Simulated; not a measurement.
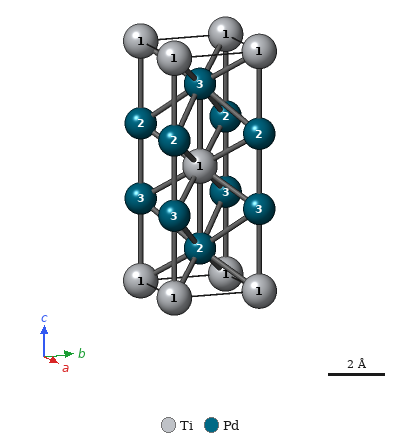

Fig. 1: The structure as given in the input (ball-and-stick view of the cell 2 times as large as that of the calculation, set on its symmetry axes, seen slightly off an axis; atoms are numbered from 1 in the order of the input).

**Single-point calculation of TiPd2 (charge +0.25)**

- system: TiPd2 (I4/mmm, 3 atoms in the cell, total charge +0.25)
- method: DFT LDA, scalar-relativistic, plane waves, PAW, no spin polarisation

The structure derives from a Materials Project entry. Figures and captions count atoms from 1; the log counts them from 0 in places.

Input
```yaml
crystal:
  lattice:
    - [0.0, -3.274796, 0.0]
    - [3.274796, 0.0, 0.0]
    - [-1.637398, 1.637398, 4.388233]
  atoms:
    - { symbol: Ti, position: [0.0, 0.0, 0.0] }
    - { symbol: Pd, position: [0.656865, 0.656865, 0.31373] }
    - { symbol: Pd, position: [0.343135, 0.343135, 0.68627] }
total_charge: 0.25
basis:
  ecutwfc: 420
  fft_grid_basis: typed
kpoints:
  mp_grid: { grid: [12, 12, 12] }
hamiltonian:
  xc: lda
  pseudopotentials: { kind: paw }
scf:
  occupations: { method: gaussian, width: 0.05 }
output:
  forces: true
  stress: true
  eigenvalues: true
  bader: true
  write_density: true
  volumetric_format: npy
```

Run as:
```bash
dft run input.yaml --threads 1 --pin off --max-ram 2560MiB --backend cpu --events-out ev --progress --plain --runs-dir out
```

Output
```
Engine: dft, aarch64-unknown-linux-gnu
Pseudopotentials: kind: paw
Pseudopotential: Ti, paw, valence charge 12, recommended cutoff 420 eV (normal), Ti.paw
Pseudopotential: Pd, paw, valence charge 18, recommended cutoff 420 eV (normal), Pd.paw
Functional definition: SPW92
  exchange = slater_x
  correlation = pw_c
Crystal: 3 atoms, lattice volume = 47.061 Å³
Basis set: ecut = 420 eV, 939 PW (Γ)
Bands: 29, of which v1, the nominal top of the filled ones, is band 24 counted from 1 (23 counted from 0)
Symmetry: 16 space group operations
Space group: I4/mmm (ITA 139), of the structure as read, at distance tolerance 3.6e-5 Å
k-points: 163 of 1728
Non-local potential: Ti, projectors of the file, l = 0: 3, l = 1: 2, l = 2: 3, l = 3: 1
Non-local potential: Pd, projectors of the file, l = 0: 2, l = 1: 2, l = 2: 2, l = 3: 1
PAW form: soft (Blöchl's): semilocal exchange-correlation on the pseudo side does not see the compensation charge
PAW frozen core: Ti, regenerated for the run's functional, and the local potential with it (the file was generated under x = pbe(κ = 0.804, μ = 0.2195149727645171), c = pbe(β = 0.06672455060314922))
PAW frozen core: Pd, regenerated for the run's functional, and the local potential with it (the file was generated under x = pbe(κ = 0.804, μ = 0.2195149727645171), c = pbe(β = 0.06672455060314922))
PAW one-centre angular grid: Ti, 590 points (default); XC on 64 Gauss nodes
PAW one-centre angular grid: Pd, 590 points (default); XC on 64 Gauss nodes
Initial density: superposition of atomic densities (neutral atoms scaled as one to the charged cell's electrons: chi_scale 0, normalization atom), corrected by the library's trained network
Initial wavefunctions: pseudopotential atomic-orbital guess
Functional: x = slater, c = lda
SCF iter   1: F=—  HF=-16145.643006 eV  |F-HF|=—  |Δ(HF+E_count)|=         —  Δρ=2.98e-2  dr2=5.22e-1  ethr=1.77e-3  ⟨swp⟩=5.6  Hψ=17373  notcnv=0
preconditioner: auto → Kerker (q_TF=auto, 2.735 Å⁻¹)  [metal: Δε(μ)=0.004 eV  Ē_g=4.711 eV  σ=0.050 eV  W_gap=0.05  n_scr=14 (ndim 8)  ℏωp=26.4 eV  f_vac=0.000  D(μ)=2.47/eV (n_scr^D=32)]
SCF iter   2: F=—  HF=-16145.568822 eV  |F-HF|=—  |Δ(HF+E_count)|=   7.42e-2  Δρ=9.10e-3  dr2=5.61e-2  ethr=1.09e-3  ⟨swp⟩=2.0  Hψ=6694  notcnv=0  defer=138
SCF iter   3: F=—  HF=-16145.565280 eV  |F-HF|=—  |Δ(HF+E_count)|=   3.54e-3  Δρ=2.15e-3  dr2=2.08e-3  ethr=1.17e-4  ⟨swp⟩=2.0  Hψ=6832  notcnv=0  defer=139
SCF iter   4: F=—  HF=-16145.565495 eV  |F-HF|=—  |Δ(HF+E_count)|=   2.15e-4  Δρ=3.79e-4  dr2=7.74e-5  ethr=4.36e-6  ⟨swp⟩=2.5  Hψ=7484  notcnv=0  defer=139
SCF iter   5: F=—  HF=-16145.565481 eV  |F-HF|=—  |Δ(HF+E_count)|=   1.35e-5  Δρ=7.88e-5  dr2=2.58e-6  ethr=1.62e-7  ⟨swp⟩=1.9  Hψ=5568  notcnv=0  defer=139
SCF iter   6: F=-16145.565481 eV  HF=-16145.565481 eV  |F-HF|=2.31e-8  |Δ(HF+E_count)|=   1.56e-7  Δρ=1.56e-5  dr2=8.87e-8  ethr=2.09e-10  ⟨swp⟩=6.2  Hψ=20094  notcnv=0
SCF 1 converged in 6 iterations: F = -16145.565481 eV  dr2 = 8.87e-8
  greatest PAW one-centre occupation: 0.999 electrons in one spin orbital (limit 2), on the Ti atom at site 0 (counted from 0), in its partial waves of l = 0
SCF converged after 6 iterations
Free energy (F): -16145.565481 eV
Harris-Foulkes:  -16145.565481 eV  (|F-HF|=2.31e-8)
Internal energy: -16145.562029 eV  (E = F + TS)
E sigma→0 (E₀):  -16145.563755 eV
Entropy (-TS):   -0.003452 eV (-1.151 meV/atom)
Fermi energy:    17.080192 eV
--- Per-component energies (eV) ---
  E_band       = -499.545435
  E_kinetic    = 1292.725805
  E_local      = -4597.176893  (includes V_loc(G=0)·N_el)
  E_nonlocal   = 452.611976
  E_hartree    = 1862.875550
  E_xc         = -429.880691
  E_vxc        = -541.484364  (∫ρ·V_xc dr)
  E_paw        = -8241.782510  (= ΣΔE_a)
  E_vpaw       = -831.966592  (= ΣTr[D̂ρ^β])
  E_aug_tail   = 0.000509  (compensation charges beyond the density's cutoff)
  E_ewald      = -6486.623194
  E_core_change = 1.687418  (= ΣΔE_core)
  E_smearing   = -0.003452  (= −TS)
  E_closure    = -0.000000  (closes the sum)
  E_deformation_potential = 5.865315  (in the stress; not in F)
  Σ components = -16145.565481   (vs F -16145.565481, Δ=0.00e0)
--- Forces (eV/Å), atoms counted from 1 ---
  atom   1  Ti     0.00000000    -0.00000000     0.00000000
  atom   2  Pd     0.00000000    -0.00000000    -0.16662706
  atom   3  Pd    -0.00000000    -0.00000000     0.16662706
  max |Σ_I F_I| component: 2.78e-17 eV/Å
--- Stress (GPa, compression-positive) ---
      -12.463448       0.000000      -0.000000
        0.000000     -12.463448       0.000000
       -0.000000       0.000000     -12.389567
  P = ⅓ Tr σ = -12.4388 GPa (-124.388 kbar)
--- Band table (eV; the first three rows and the last of 163) ---
  k-point 0: bands = ["-67.1067", "-67.0731", "-39.6963", "-32.9383", "-32.9046", "-32.9046", "-32.8309", "-32.8309", "-32.7459", "-16.2250", "-16.1607", "-16.1607", "10.2328", "13.0364", "13.2409", "13.4967", "13.8008", "14.0919", "14.6053", "14.6053", "14.8840", "14.8840", "15.7591", "16.6859", "18.0197", "18.0197", "18.0346", "19.2138", "22.0240"]
  k-point 1: bands = ["-67.1062", "-67.0736", "-39.6964", "-32.9351", "-32.9055", "-32.9055", "-32.8301", "-32.8301", "-32.7491", "-16.2253", "-16.1607", "-16.1607", "10.2999", "12.9098", "13.1318", "13.6474", "13.8443", "14.1114", "14.4893", "14.4893", "14.9947", "14.9947", "15.7252", "16.6521", "18.0128", "18.0630", "18.0630", "19.2288", "21.2369"]
  k-point 2: bands = ["-67.1049", "-67.0749", "-39.6965", "-32.9255", "-32.9077", "-32.9077", "-32.8278", "-32.8278", "-32.7584", "-16.2261", "-16.1606", "-16.1606", "10.4982", "12.7053", "12.9066", "13.8621", "13.9200", "14.1687", "14.3105", "14.3105", "15.1557", "15.1557", "15.6296", "16.5703", "17.9512", "18.1905", "18.1905", "19.2689", "20.4522"]
  k-point 162: bands = ["-67.0916", "-67.0824", "-39.6764", "-32.9527", "-32.9527", "-32.8932", "-32.8385", "-32.8385", "-32.7831", "-16.2607", "-16.2607", "-16.2074", "12.6589", "12.6740", "13.2177", "13.2177", "14.2522", "14.5018", "14.5018", "15.6985", "15.7839", "15.9468", "16.2669", "16.6465", "16.6465", "18.7011", "19.3395", "20.5706", "20.5706"]
--- Bader charges: 3 sites ---
  site symbol  charge [e]  shift [e]
     0     Ti      1.4590     0.0038
     1     Pd     -0.6046     0.0019
     2     Pd     -0.6044     0.0019
  estimated error of the sums over rays = 4.2e-4 e
```

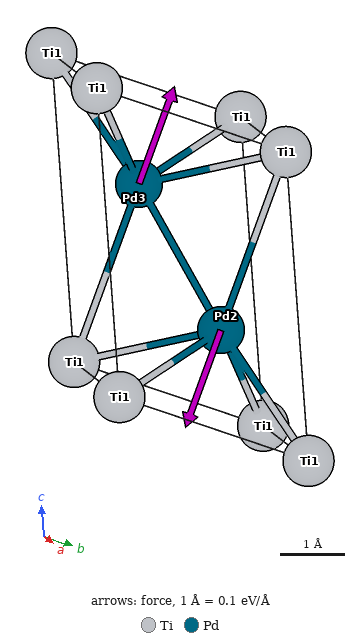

Fig. 2: Forces on the atoms as pink arrows (ball-and-stick view of the cell of the calculation, seen slightly off an axis; atoms are numbered from 1 in the order of the input). The largest act on Pd2, Pd3 (0.17 eV/Å). The geometry is not a stationary point of this energy.

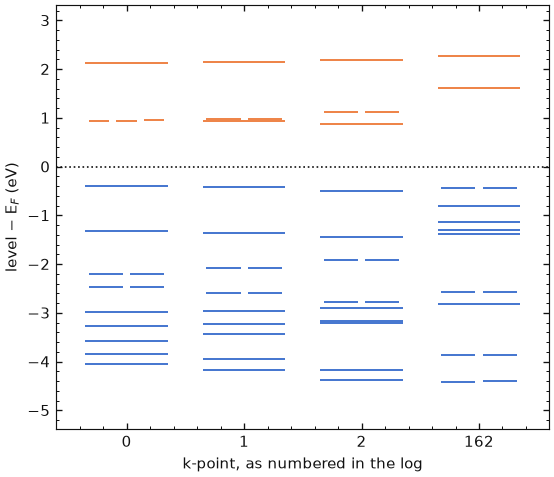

Fig. 3: Kohn–Sham levels near the Fermi level (dotted) at the few k-points that the log prints; levels within 0.02 eV of each other stand side by side. The system is metallic on the full mesh.

Results in brief

```tsv
quantity	value
outcome	converged
space group (tolerance 0.01 Å)	I4/mmm (139)
electrons treated	47.750
free energy	−16145.5655 eV
Fermi energy	17.080 eV
gap on the k-point mesh	none (metallic)
pressure	−12.44 GPa
largest force (length of the vector)	0.167 eV/Å
hardware	1 thread of Arm Neoverse V1, 112 GiB of memory available, shared host
wall time	27 s
peak memory	0.42 GiB
```
